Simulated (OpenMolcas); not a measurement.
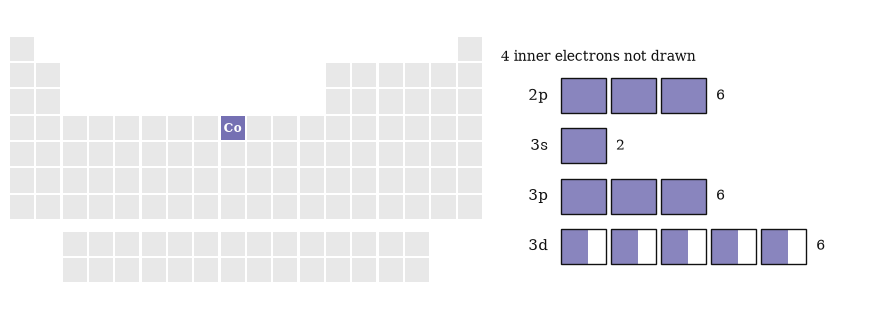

Left, the place of cobalt in the periodic table; right, the outer shells of the leading configuration of the lowest level: a box for each of the 2l + 1 orbitals, shaded by the share of the shell that is filled, with the electron count at the right.

**Co³⁺: multiconfigurational calculation (part 1 of 2)**

- system: Co³⁺, among 6 point charges of −2.2 e at 1.72 Å, octahedron (Oh), whose field is part of the energies.
- method: state-averaged CASSCF, active space 6 electrons in the shell 3d, basis ANO-RCC-VTZP, DKH2 scalar Hamiltonian, spin-orbit coupling by RASSI with atomic mean-field integrals (OpenMolcas)

## Input
```
&GATEWAY
Coord
1

Co 0.0 0.0 0.0
Basis=ANO-RCC-VTZP
Group=XYZ
NoMove
AngMom=0.0 0.0 0.0
AMFI
XField
3 Angstrom 0
1.720000 0.000000 0.000000 -2.200000
0.000000 1.720000 0.000000 -2.200000
0.000000 0.000000 1.720000 -2.200000
&SEWARD
&RASSCF
FileOrb=start.orb
Symmetry=1
Spin=5
nActEl=6 0 0
Inactive=3 6
Ras2=5 0
CIRoot=5 5 1
SDav=5
CIMx=300
Iter=120 100
PrWF=0.3
OrbListing=Nothing
MaxOrb=0
SupSym
1
15 4 5 6 7 8 12 13 14 15 16 17 18 19 20 21
0
>>> COPY $Project.JobIph JOB001
&RASSCF
FileOrb=start.orb
Symmetry=1
Spin=3
nActEl=6 0 0
Inactive=3 6
Ras2=5 0
CIRoot=45 45 1
SDav=45
CIMx=300
Iter=120 100
PrWF=0.3
OrbListing=Nothing
MaxOrb=0
SupSym
1
15 4 5 6 7 8 12 13 14 15 16 17 18 19 20 21
0
>>> COPY $Project.JobIph JOB002
&RASSCF
FileOrb=start.orb
Symmetry=1
Spin=1
nActEl=6 0 0
Inactive=3 6
Ras2=5 0
CIRoot=50 50 1
SDav=50
CIMx=300
Iter=120 100
PrWF=0.3
OrbListing=Nothing
MaxOrb=0
SupSym
1
15 4 5 6 7 8 12 13 14 15 16 17 18 19 20 21
0
>>> COPY $Project.JobIph JOB003
&RASSI
NrOfJobIphs=3 5 45 50
1 2 3 4 5
1 2 3 4 5 6 7 8 9 10 11 12 13 14 15 16 17 18 19 20 21 22 23 24 25 26 27
28 29 30 31 32 33 34 35 36 37 38 39 40 41 42 43 44 45
1 2 3 4 5 6 7 8 9 10 11 12 13 14 15 16 17 18 19 20 21 22 23 24 25 26 27
28 29 30 31 32 33 34 35 36 37 38 39 40 41 42 43 44 45 46 47 48 49 50
IphNames
JOB001
JOB002
JOB003
EJob
SpinOrbit
DIPRint=1.0
SOCoupling=1000.0
Subsets=2
Property=9
'ANGMOM' 1 'ANGMOM' 2 'ANGMOM' 3 'MLTPL  1' 1 'MLTPL  1' 2 'MLTPL  1' 3
'AMFI' 1 'AMFI' 2 'AMFI' 3
SOProperty=3
'ANGMOM' 1 'ANGMOM' 2 'ANGMOM' 3
```

The file start.orb holds starting orbitals from an earlier step. A driver script formed the levels outside the program, from RASSI's spin-orbit matrix and the active-space energies, averaged over the components of each term or state.

Command:
```bash
OMP_NUM_THREADS=1 MOLCAS_MEM=1689 MOLCAS_PROJECT=a pymolcas a.inp > a.log  # once for each step of the input, in one work folder
```

## Output (extracts)
```
--- SEWARD ---
Basis set label: CO.ANO-RCC...6S5P3D2F1G.

      Electronic valence basis set:
      ------------------
      Associated Effective Charge  27.000000 au
      Associated Actual Charge     27.000000 au
      Nuclear Model: Point charge

      Shell  nPrim  nBasis  Cartesian Spherical Contaminant
         s      21       6        X
         p      15       5        X
         d      10       3                 X
         f       6       2                 X
         g       4       1                 X
                  Relativistic Douglas-Kroll-Hess integrals:
                    - DKH order of Hamiltonian: 2
                    - DKH order of Properties : 0
                  Atomic mean-field integrals
--- RASSCF ---
Wave function specifications:
      -----------------------------

      Number of closed shell electrons          18
      Number of electrons in active shells       6
      Max number of holes in RAS1 space          0
      Max nr of electrons in RAS3 space          0
      Number of inactive orbitals                9
      Number of active orbitals                  5
      Number of secondary orbitals              45
      Spin quantum number                      2.0
      State symmetry                             1
Orbital specifications:
      -----------------------

      Symmetry species                           1   2
                                                ag  au
      Frozen orbitals                            0   0
      Inactive orbitals                          3   6
      Active orbitals                            5   0
      RAS1 orbitals                              0   0
      RAS2 orbitals                              5   0
      RAS3 orbitals                              0   0
      Secondary orbitals                        22  23
      Deleted orbitals                           0   0
      Number of basis functions                 30  29
      Number of CSFs                             5
      Number of root(s) required                 5
      Iter CI   SX   CI       RASSCF       Energy    max ROT     max BLB   max BLB  Level Ln srch  Step   QN
          iter iter root      energy       change     param      element    value   shift minimum  type update
 Nr of preliminary CI iterations:   1
      Total energies have been shifted. Add                -1000.00 au
        1   1   11    0  -401.72636317    0.00E+00  -1.60E-01*   6  14 1  5.14E-01*  0.27   0.00    SX    NO
        2   1   13    0  -402.00169259   -2.75E-01* -5.78E-02    4  10 2  3.10E-01*  0.69   0.00    SX    NO
        3   1   12    0  -402.04061993   -3.89E-02* -3.37E-02    6  12 2 -8.10E-02*  0.51   0.00    SX    NO
        4   1   11    0  -402.04835340   -7.73E-03* -4.81E-02    4  10 2  3.61E-02*  0.57   0.00    SX    NO
        5   1   11    0  -402.05331044   -4.96E-03*  6.98E-02    6  12 2 -3.06E-02*  0.50   1.25    QN   YES
        6   1   12    0  -402.05675317   -3.44E-03* -2.02E-02    6  12 2 -5.61E-02*  0.42   1.01    QN   YES
        7   1   11    0  -402.05889107   -2.14E-03* -1.12E-02    6  12 2 -2.46E-02*  0.42   1.58    LS   YES
        8   1   11    0  -402.05921971   -3.29E-04* -1.02E-02    6  12 2 -7.60E-03*  0.42   1.04    QN   YES
        9   1   10    0  -402.05926272   -4.30E-05* -4.40E-03    5  11 2  2.91E-03*  0.43   0.63    QN   YES
       10   1    9    0  -402.05929158   -2.89E-05*  8.64E-04    8  16 1 -3.40E-04*  0.43   1.12    QN   YES
       11   1    8    0  -402.05929283   -1.25E-06* -5.73E-04    6  19 1 -1.52E-04*  0.43   1.34    QN   YES
       12   1    7    0  -402.05929303   -1.97E-07*  8.51E-05    6  14 1  4.08E-05   0.43   1.13    QN   YES
       13   1    5    0  -402.05929304   -7.06E-09  -6.48E-06    6  14 1  1.09E-05   0.43   1.13    QN   YES
      Convergence after 13 iterations
       14   1    5    0  -402.05929304   -2.05E-10  -6.48E-06    6  14 1  1.34E-06   0.43   1.13    QN   YES
      Natural orbitals and occupation numbers for root  1
      sym 1:   1.000000   1.000000   1.000000   2.000000   1.000000
      Natural orbitals and occupation numbers for root  2
      sym 1:   2.000000   1.000000   1.000000   1.000000   1.000000
      Natural orbitals and occupation numbers for root  3
      sym 1:   2.000000   1.000000   1.000000   1.000000   1.000000
::    RASSCF root number  1 Total energy:  -1402.07933991
::    RASSCF root number  2 Total energy:  -1402.07933991
::    RASSCF root number  3 Total energy:  -1402.07933991
::    RASSCF root number  4 Total energy:  -1402.02922272
::    RASSCF root number  5 Total energy:  -1402.02922272
--- RASSCF ---
Wave function specifications:
      -----------------------------

      Number of closed shell electrons          18
      Number of electrons in active shells       6
      Max number of holes in RAS1 space          0
      Max nr of electrons in RAS3 space          0
      Number of inactive orbitals                9
      Number of active orbitals                  5
      Number of secondary orbitals              45
      Spin quantum number                      1.0
      State symmetry                             1
Orbital specifications:
      -----------------------

      Symmetry species                           1   2
                                                ag  au
      Frozen orbitals                            0   0
      Inactive orbitals                          3   6
      Active orbitals                            5   0
      RAS1 orbitals                              0   0
      RAS2 orbitals                              5   0
      RAS3 orbitals                              0   0
      Secondary orbitals                        22  23
      Deleted orbitals                           0   0
      Number of basis functions                 30  29
      Number of CSFs                            45
      Number of root(s) required                45
      Iter CI   SX   CI       RASSCF       Energy    max ROT     max BLB   max BLB  Level Ln srch  Step   QN
          iter iter root      energy       change     param      element    value   shift minimum  type update
 Nr of preliminary CI iterations:   1
      Total energies have been shifted. Add                -1000.00 au
        1   1    9    0  -401.89125423    0.00E+00  -4.47E-02    8  16 1 -2.38E-02*  0.41   0.00    SX    NO
        2   1   13    0  -401.89183644   -5.82E-04*  3.47E-02    4  12 2 -4.81E-02*  0.31   0.00    SX    NO
        3   1   14    0  -401.89087087    9.66E-04* -4.74E-02    4  12 2  4.75E-02*  0.41   0.00    SX    NO
        4   1   12    0  -401.89010516    7.66E-04* -6.04E-02    4  12 2 -5.99E-02*  0.29   0.00    SX    NO
        5   1   14    0  -401.88741899    2.69E-03* -2.25E-02    4  12 2  7.55E-02*  0.44   0.41    LS   YES
        6   1   13    0  -401.89253317   -5.11E-03* -2.67E-02    4  12 2  2.63E-02*  0.38   1.58    SX   YES
        7   1   12    0  -401.89260902   -7.58E-05* -2.55E-02    4  12 2 -2.91E-02*  0.32   0.52    SX   YES
        8   1   13    0  -401.89246114    1.48E-04*  1.94E-02    4  12 2  2.94E-02*  0.38   0.47    SX   YES
        9   1   12    0  -401.89322115   -7.60E-04*  5.31E-03    4  12 2 -1.34E-02*  0.34   0.71    QN   YES
       10   1    9    0  -401.89337796   -1.57E-04* -6.98E-04    7  20 1 -2.67E-04*  0.35   0.97    QN   YES
       11   1    8    0  -401.89337881   -8.43E-07* -2.16E-04    8  16 1  1.06E-04*  0.35   1.29    QN   YES
       12   1    7    0  -401.89337887   -6.69E-08* -2.45E-05    8  16 1  1.81E-05   0.35   1.05    QN   YES
       13   1    5    0  -401.89337888   -1.14E-09   1.59E-05    8  21 1 -4.83E-06   0.35   1.37    QN   YES
      Convergence after 13 iterations
       14   1    5    0  -401.89337888   -1.80E-10   1.59E-05    8  16 1 -1.90E-06   0.35   1.37    QN   YES
      Natural orbitals and occupation numbers for root  1
      sym 1:   1.803159   1.803022   0.237153   1.124736   1.031930
      Natural orbitals and occupation numbers for root  2
      sym 1:   1.659981   1.267812   0.398807   1.810691   0.862709
      Natural orbitals and occupation numbers for root  3
      sym 1:   1.660046   1.267697   0.862837   1.810735   0.398685
::    RASSCF root number  1 Total energy:  -1401.97282947
::    RASSCF root number  2 Total energy:  -1401.97282943
::    RASSCF root number  3 Total energy:  -1401.97282941
::    RASSCF root number  4 Total energy:  -1401.96723183
::    RASSCF root number  5 Total energy:  -1401.96723181
::    RASSCF root number  6 Total energy:  -1401.96723180
::    RASSCF root number  7 Total energy:  -1401.96394992
::    RASSCF root number  8 Total energy:  -1401.96394991
::    RASSCF root number  9 Total energy:  -1401.96394988
::    RASSCF root number 10 Total energy:  -1401.95453768
::    RASSCF root number 11 Total energy:  -1401.95453764
::    RASSCF root number 12 Total energy:  -1401.93962710
::    RASSCF root number 13 Total energy:  -1401.93962707
::    RASSCF root number 14 Total energy:  -1401.93962706
::    RASSCF root number 15 Total energy:  -1401.93903977
::    RASSCF root number 16 Total energy:  -1401.93903976
::    RASSCF root number 17 Total energy:  -1401.93903973
::    RASSCF root number 18 Total energy:  -1401.93097694
::    RASSCF root number 19 Total energy:  -1401.92825778
::    RASSCF root number 20 Total energy:  -1401.92825771
::    RASSCF root number 21 Total energy:  -1401.92825770
::    RASSCF root number 22 Total energy:  -1401.92302206
::    RASSCF root number 23 Total energy:  -1401.92302204
::    RASSCF root number 24 Total energy:  -1401.92302203
::    RASSCF root number 25 Total energy:  -1401.91388870
::    RASSCF root number 26 Total energy:  -1401.91388870
::    RASSCF root number 27 Total energy:  -1401.90698695
::    RASSCF root number 28 Total energy:  -1401.88689159
::    RASSCF root number 29 Total energy:  -1401.88689156
::    RASSCF root number 30 Total energy:  -1401.88689152
--- RASSCF ---
Wave function specifications:
      -----------------------------

      Number of closed shell electrons          18
      Number of electrons in active shells       6
      Max number of holes in RAS1 space          0
      Max nr of electrons in RAS3 space          0
      Number of inactive orbitals                9
      Number of active orbitals                  5
      Number of secondary orbitals              45
      Spin quantum number                      0.0
      State symmetry                             1
Orbital specifications:
      -----------------------

      Symmetry species                           1   2
                                                ag  au
      Frozen orbitals                            0   0
      Inactive orbitals                          3   6
      Active orbitals                            5   0
      RAS1 orbitals                              0   0
      RAS2 orbitals                              5   0
      RAS3 orbitals                              0   0
      Secondary orbitals                        22  23
      Deleted orbitals                           0   0
      Number of basis functions                 30  29
      Number of CSFs                            50
      Number of root(s) required                50
      Iter CI   SX   CI       RASSCF       Energy    max ROT     max BLB   max BLB  Level Ln srch  Step   QN
          iter iter root      energy       change     param      element    value   shift minimum  type update
 Nr of preliminary CI iterations:   1
      Total energies have been shifted. Add                -1000.00 au
        1   1    9    0  -401.81143080    0.00E+00   2.42E-02    8  16 1 -1.14E-02*  0.35   0.00    SX    NO
        2   1   11    0  -401.81130100    1.30E-04* -2.74E-02    6  11 2 -2.31E-02*  0.30   0.00    SX    NO
        3   1   13    0  -401.81055944    7.42E-04*  3.93E-02    6  11 2  2.95E-02*  0.36   0.00    SX    NO
        4   1   13    0  -401.80939391    1.17E-03* -5.89E-02    6  11 2 -4.25E-02*  0.27   0.00    SX    NO
        5   1   14    0  -401.80617705    3.22E-03*  4.16E-02    6  11 2  6.20E-02*  0.41   0.39    SX   YES
        6   1   12    0  -401.81154159   -5.36E-03* -7.39E-03    6  11 2 -1.88E-02*  0.31   0.81    QN   YES
        7   1    8    0  -401.81188594   -3.44E-04* -2.77E-03    7  20 1 -1.09E-03*  0.33   0.90    QN   YES
        8   1    9    0  -401.81189930   -1.34E-05* -5.58E-04    6   8 2  2.33E-04*  0.32   1.17    QN   YES
        9   1    7    0  -401.81189979   -4.86E-07* -3.89E-05    8  16 1  5.32E-05   0.32   1.05    QN   YES
       10   1    7    0  -401.81189980   -7.53E-09  -2.33E-05    8  21 1 -9.53E-06   0.32   1.23    QN   YES
      Convergence after 10 iterations
       11   1    7    0  -401.81189980   -6.61E-10  -2.33E-05    8  16 1 -2.79E-06   0.32   1.23    QN   YES
      Natural orbitals and occupation numbers for root  1
      sym 1:   1.930157   1.927716   0.141874   1.002508   0.997745
      Natural orbitals and occupation numbers for root  2
      sym 1:   1.930137   1.159290   0.286362   1.770962   0.853248
      Natural orbitals and occupation numbers for root  3
      sym 1:   1.157354   1.930178   0.284575   1.772854   0.855040
::    RASSCF root number  1 Total energy:  -1401.91855590
::    RASSCF root number  2 Total energy:  -1401.91855573
::    RASSCF root number  3 Total energy:  -1401.91855552
::    RASSCF root number  4 Total energy:  -1401.91527079
::    RASSCF root number  5 Total energy:  -1401.91266367
::    RASSCF root number  6 Total energy:  -1401.91266364
::    RASSCF root number  7 Total energy:  -1401.91266358
::    RASSCF root number  8 Total energy:  -1401.90034354
::    RASSCF root number  9 Total energy:  -1401.90034332
::    RASSCF root number 10 Total energy:  -1401.89592532
::    RASSCF root number 11 Total energy:  -1401.88907023
::    RASSCF root number 12 Total energy:  -1401.88907020
::    RASSCF root number 13 Total energy:  -1401.88907012
::    RASSCF root number 14 Total energy:  -1401.88866865
::    RASSCF root number 15 Total energy:  -1401.88740318
::    RASSCF root number 16 Total energy:  -1401.88740296
::    RASSCF root number 17 Total energy:  -1401.88740294
::    RASSCF root number 18 Total energy:  -1401.87203442
::    RASSCF root number 19 Total energy:  -1401.87203428
::    RASSCF root number 20 Total energy:  -1401.86575571
::    RASSCF root number 21 Total energy:  -1401.86575560
::    RASSCF root number 22 Total energy:  -1401.86575555
::    RASSCF root number 23 Total energy:  -1401.85370653
::    RASSCF root number 24 Total energy:  -1401.85370636
::    RASSCF root number 25 Total energy:  -1401.85370631
::    RASSCF root number 26 Total energy:  -1401.84680024
::    RASSCF root number 27 Total energy:  -1401.82940860
::    RASSCF root number 28 Total energy:  -1401.82940843
::    RASSCF root number 29 Total energy:  -1401.82180235
::    RASSCF root number 30 Total energy:  -1401.81389970
```

(Continued in part 2.) Outcome of the run: converged.

Timing: the OpenMolcas run behind this took 21 s (wall time) on one thread (processor not recorded).
